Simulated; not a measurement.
# CH6BNS: single points with varied inputs, part 2 of 2

Gaussian basis; the settings change from run to run. The steps go on from the part before.

## 7. B3LYP/def2-TZVPD

This run has charge +1, multiplicity 2, D4 dispersion.

File in.yaml:

```yaml
crystal:
  periodic: [false, false, false]
  atoms:
    - {symbol: C, position_ang: [-1.111521, 0.588583, -0.593041]}
    - {symbol: B, position_ang: [0.212974, -0.098442, -0.096665]}
    - {symbol: N, position_ang: [0.460317, -0.315613, 1.261012]}
    - {symbol: S, position_ang: [1.412984, -0.599801, -1.381883]}
    - {symbol: H, position_ang: [-0.893555, 1.492913, -1.168768]}
    - {symbol: H, position_ang: [-1.774123, 0.868219, 0.230088]}
    - {symbol: H, position_ang: [-1.669941, -0.074056, -1.260923]}
    - {symbol: H, position_ang: [1.288588, -0.750550, 1.626973]}
    - {symbol: H, position_ang: [-0.199061, -0.039587, 1.968013]}
    - {symbol: H, position_ang: [2.356437, -1.122967, -0.581806]}
basis:
  gaussian: {orbitals: def2-TZVPD}
total_charge: 1
magnetization: {spin_polarized: true, initial_magnetization: 1}
hamiltonian: {xc: {name: B3LYP}, dispersion: d4}
output: {forces: true}
```

Launch:

```sh
$ dft run in.yaml --threads 2 --pin off --events-out ev --progress --plain --max-ram 32768MiB --backend cpu
```

What it wrote, shortened:

```text
Functional definition: B3LYP
  name "B3LYP"
  cite "Stephens, Devlin, Chabalowski & Frisch, J. Phys. Chem. 98, 11623 (1994) doi:10.1021/j100096a001"
  cite "Becke, Phys. Rev. A 38, 3098 (1988) doi:10.1103/PhysRevA.38.3098"
  cite "Lee, Yang & Parr, Phys. Rev. B 37, 785 (1988) doi:10.1103/PhysRevB.37.785"
  cite "Vosko, Wilk & Nusair, Can. J. Phys. 58, 1200 (1980) doi:10.1139/p80-159"
[...]
1120 factors; their error is unknown
[...]
mean field -14132.11990911 eV, -519.3458275649 hartree, gradient 2.5e-5 eV, S^2 0.764412; 0 other end points of the search recorded, 0 dependent functions left out
[...]
reference -14132.12017840 eV, -519.3458374611 hartree; 20, 19 occupied and 191, 192 virtual orbitals, 1120 factors
Total energy: -14132.37910417 eV, -519.3553528075 hartree
Atom 0 at    -1.111521     0.588583    -0.593041 Å, force     0.342048    -0.164130    -0.023008 eV/Å
Atom 1 at     0.212974    -0.098442    -0.096665 Å, force    -1.620154     0.793339     0.066189 eV/Å
Atom 2 at     0.460317    -0.315613     1.261012 Å, force     0.632984    -0.286546    -0.380715 eV/Å
Atom 3 at     1.412984    -0.599801    -1.381883 Å, force     0.328440    -0.147701    -0.202215 eV/Å
Atom 4 at    -0.893555     1.492913    -1.168768 Å, force    -0.038989     0.010785    -0.016022 eV/Å
Atom 5 at    -1.774123     0.868219     0.230088 Å, force     0.079815    -0.036626    -0.050270 eV/Å
Atom 6 at    -1.669941    -0.074056    -1.260923 Å, force    -0.030743     0.024708    -0.015706 eV/Å
Atom 7 at     1.288588    -0.750550     1.626973 Å, force     0.279235    -0.158259     0.299678 eV/Å
Atom 8 at    -0.199061    -0.039587     1.968013 Å, force    -0.268970     0.114038     0.273982 eV/Å
Atom 9 at     2.356437    -1.122967    -0.581806 Å, force     0.296333    -0.149609     0.048088 eV/Å
Dipole moment:     0.371078    -0.215929     0.460314 e Å
```

Run time: 12 s. Hardware: 2 threads, shared host; peak memory 0.6 GiB.

Largest force 1.805 eV/Å, ⟨S²⟩ 0.764.

## 8. revPBE0/def2-SVP

Options: atoms shaken by 0.03 Å.

File in.yaml:

```yaml
crystal:
  periodic: [false, false, false]
  atoms:
    - {symbol: C, position_ang: [-1.137915, 0.656881, -0.570049]}
    - {symbol: B, position_ang: [0.221892, -0.083216, -0.078695]}
    - {symbol: N, position_ang: [0.477889, -0.324733, 1.239829]}
    - {symbol: S, position_ang: [1.390855, -0.635758, -1.361322]}
    - {symbol: H, position_ang: [-0.899640, 1.536598, -1.147592]}
    - {symbol: H, position_ang: [-1.746224, 0.866899, 0.224356]}
    - {symbol: H, position_ang: [-1.729055, -0.046004, -1.252783]}
    - {symbol: H, position_ang: [1.251566, -0.734112, 1.628574]}
    - {symbol: H, position_ang: [-0.192402, -0.041043, 1.964791]}
    - {symbol: H, position_ang: [2.354023, -1.082103, -0.537797]}
basis:
  gaussian: {orbitals: def2-SVP}
hamiltonian: {xc: {name: revPBE0}}
output: {forces: true}
```

Same command.

What it wrote, shortened:

```text
Functional definition: revPBE0
  name "revPBE0"
  cite "Zhang & Yang, Phys. Rev. Lett. 80, 890 (1998) doi:10.1103/PhysRevLett.80.890"
  cite "Adamo & Barone, J. Chem. Phys. 110, 6158 (1999) doi:10.1063/1.478522"
  cite "Perdew, Burke & Ernzerhof, Phys. Rev. Lett. 77, 3865 (1996) doi:10.1103/PhysRevLett.77.3865"
[...]
901 factors; integrals over basis functions are off by at most 1.4e-3 eV
[...]
mean field -14129.81838882 eV, -519.2612482544 hartree, gradient 2.5e-5 eV, S^2 0.000000; 0 other end points of the search recorded, 0 dependent functions left out
[...]
reference -14129.81841853 eV, -519.2612493459 hartree; 20, 20 occupied and 70, 70 virtual orbitals, 901 factors
Total energy: -14129.81841853 eV, -519.2612493459 hartree
Atom 0 at    -1.137915     0.656881    -0.570049 Å, force     1.870898    -2.762905    -2.500844 eV/Å
Atom 1 at     0.221892    -0.083216    -0.078695 Å, force    -1.029598     0.527376    -1.768199 eV/Å
Atom 2 at     0.477889    -0.324733     1.239829 Å, force    -2.736438     1.326049     1.374156 eV/Å
Atom 3 at     1.390855    -0.635758    -1.361322 Å, force     0.121142     0.065764    -0.451635 eV/Å
Atom 4 at    -0.899640     1.536598    -1.147592 Å, force     0.034554     0.690899    -0.340385 eV/Å
Atom 5 at    -1.746224     0.866899     0.224356 Å, force    -1.966017     0.954012     2.508216 eV/Å
Atom 6 at    -1.729055    -0.046004    -1.252783 Å, force     0.696129     0.768689     0.630717 eV/Å
Atom 7 at     1.251566    -0.734112     1.628574 Å, force     2.476402    -1.343596     0.967046 eV/Å
Atom 8 at    -0.192402    -0.041043     1.964791 Å, force     0.373267    -0.110605    -0.488158 eV/Å
Atom 9 at     2.354023    -1.082103    -0.537797 Å, force     0.159660    -0.115684     0.069085 eV/Å
Dipole moment:     0.008052    -0.028227     0.618722 e Å
```

Wall time 2.3 s (2 threads, shared host).

Largest force 4.170 eV/Å, dipole 2.98 D.

## 9. PBE0/def2-mTZVPP

Options: multiplicity 3, atoms shaken by 0.15 Å, D3(BJ) with three-body dispersion, the search for lower states set to off.

File in.yaml:

```yaml
crystal:
  periodic: [false, false, false]
  atoms:
    - {symbol: C, position_ang: [-0.847211, 0.686676, -0.668782]}
    - {symbol: B, position_ang: [-0.019609, 0.126801, 0.064117]}
    - {symbol: N, position_ang: [0.397883, -0.453079, 1.332519]}
    - {symbol: S, position_ang: [1.692045, -0.256370, -1.201753]}
    - {symbol: H, position_ang: [-0.699141, 1.701748, -1.184975]}
    - {symbol: H, position_ang: [-1.848595, 0.610684, 0.235413]}
    - {symbol: H, position_ang: [-1.799645, 0.091810, -1.207530]}
    - {symbol: H, position_ang: [1.422488, -0.692517, 1.638939]}
    - {symbol: H, position_ang: [-0.393570, 0.097607, 2.047516]}
    - {symbol: H, position_ang: [2.198872, -1.122255, -0.621784]}
basis:
  gaussian: {orbitals: def2-mTZVPP}
magnetization: {spin_polarized: true, initial_magnetization: 2}
hamiltonian: {xc: {name: PBE0}, dispersion: d3bjatm}
scf: {lower_state_search: off}
```

Launched as before.

What it wrote, shortened:

```text
Functional definition: PBE0
  name "PBE0"
  cite "Adamo & Barone, J. Chem. Phys. 110, 6158 (1999) doi:10.1063/1.478522"
  cite "Perdew, Burke & Ernzerhof, Phys. Rev. Lett. 77, 3865 (1996) doi:10.1103/PhysRevLett.77.3865"
  parent pbe
[...]
1114 factors; their error is unknown
[...]
mean field -14121.48128715 eV, -518.9548654190 hartree, gradient 5.3e-6 eV, S^2 2.011139; 0 other end points of the search recorded, 0 dependent functions left out
reference -14121.48131603 eV, -518.9548664802 hartree; 21, 19 occupied and 98, 100 virtual orbitals, 1114 factors
Total energy: -14121.65233697 eV, -518.9611513840 hartree
Checks for a lower state left out: stability, starts, cluster_reference, orbital_swaps, neighbouring_geometries, increment
```

Run time: 3.7 s. Hardware: 2 threads, shared host.

⟨S²⟩ 2.011.

## 10. RPA/6-31G*

Options: unrestricted orbitals, atoms shaken by 0.08 Å, finite nuclei, high accuracy.

File in.yaml:

```yaml
crystal:
  periodic: [false, false, false]
  atoms:
    - {symbol: C, position_ang: [-1.017664, 0.495134, -0.550027]}
    - {symbol: B, position_ang: [0.228299, -0.103338, -0.148473]}
    - {symbol: N, position_ang: [0.537260, -0.281085, 1.305198]}
    - {symbol: S, position_ang: [1.425666, -0.680602, -1.365603]}
    - {symbol: H, position_ang: [-0.919437, 1.424471, -1.051975]}
    - {symbol: H, position_ang: [-1.830247, 0.722651, 0.121392]}
    - {symbol: H, position_ang: [-1.613718, -0.015286, -1.324300]}
    - {symbol: H, position_ang: [1.320562, -0.837614, 1.614519]}
    - {symbol: H, position_ang: [-0.255928, -0.027982, 2.006923]}
    - {symbol: H, position_ang: [2.345591, -1.218024, -0.535792]}
basis:
  gaussian: {orbitals: "6-31G*", nuclear_model: gaussian}
magnetization: {spin_polarized: true, initial_magnetization: 0}
hamiltonian: {xc: {name: HF}}
correlation: {method: rpa}
accuracy: high
```

Launched as before.

What it wrote:

```text
Functional definition: HF
  name "HF"
  cite "Fock, Z. Phys. 61, 126 (1930) doi:10.1007/BF01340294"
  parent pbe
  exchange = exact_x
  correlation = 0
1738 factors; integrals over basis functions are off by at most 3.7e-9 eV
mean field evaluation 1: about -14093.9750 eV, gradient 2.3e1 eV
mean field evaluation 2: about -14094.0192 eV, gradient 2.3e1 eV
mean field evaluation 4: about -14096.8501 eV, gradient 2.4e0 eV
mean field evaluation 8: about -14096.8923 eV, gradient 1.4e-1 eV
mean field -14096.89252870 eV, -518.0512452128 hartree, gradient 5.0e-8 eV, S^2 0.000000; 0 other end points of the search recorded, 0 dependent functions left out
8 core orbitals not correlated: weight in the atoms' cores, before any rotation towards them, 1.000 or more for the frozen orbitals, at most 0.000 for the correlated occupied ones
reference -14096.89252870 eV, -518.0512452128 hartree; 12, 12 occupied and 56, 56 virtual orbitals, 1738 factors
Total energy: -14112.61175869 eV, -518.6289162602 hartree
```

It took 3.7 s on 2 threads, shared host.

⟨S²⟩ 0.000.

## 11. The runs in one table

```csv
level,charge,multiplicity,geometry,functions,energy (eV),time
CCSD/aug-cc-pVDZ,0,1,relaxed,150,-14115.841,17 s
BHLYP/STO-3G,0,1,relaxed,30,-13976.149,2.1 s
B97/cc-pVTZ,0,1,"scaled, point charge",208,-14129.591,6.5 s
PBE0/def2-mTZVPP,0,1,"shaken, point charge",119,-14123.597,4.6 s
PBE0-DH/aug-pcseg-2,0,1,relaxed,326,-14132.578,45 s
B3LYP/def2-TZVPD,1,2,relaxed,211,-14132.379,12 s
revPBE0/def2-SVP,0,1,shaken,90,-14129.818,2.3 s
PBE0/def2-mTZVPP,0,3,shaken,119,-14121.652,3.7 s
RPA/6-31G*,0,1,shaken,76,-14112.612,3.7 s
```

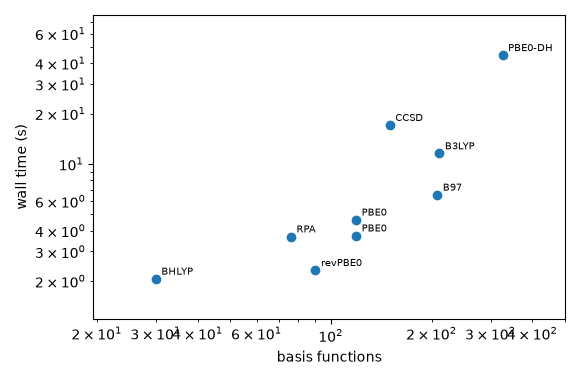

Wall time against the number of basis functions (shared host).

## 12. Outcome

The summary covers parts 1 to 2.

| quantity | value |
| --- | --- |
| runs | 9 |
| quickest | BHLYP/STO-3G, 2.1 s |
| slowest | PBE0-DH/aug-pcseg-2, 45 s |
| spread of total energies, same state and geometry | 156.4 eV |
| dipole, same state and geometry | 2.34 to 2.47 D |

PBE0-DH/aug-pcseg-2 took 22 times as long as BHLYP/STO-3G. The jobs differ in tasks and options as well as level. Total energies at one charge and spin differ by 156 eV between levels, so only differences within one level mean anything. At the PBE0-D4/def2-TZVP geometry and in the same state, runs without warnings or point charges leave forces up to 1.92 eV/Å (BHLYP/STO-3G), against 4.2 eV/Å where the atoms were moved.
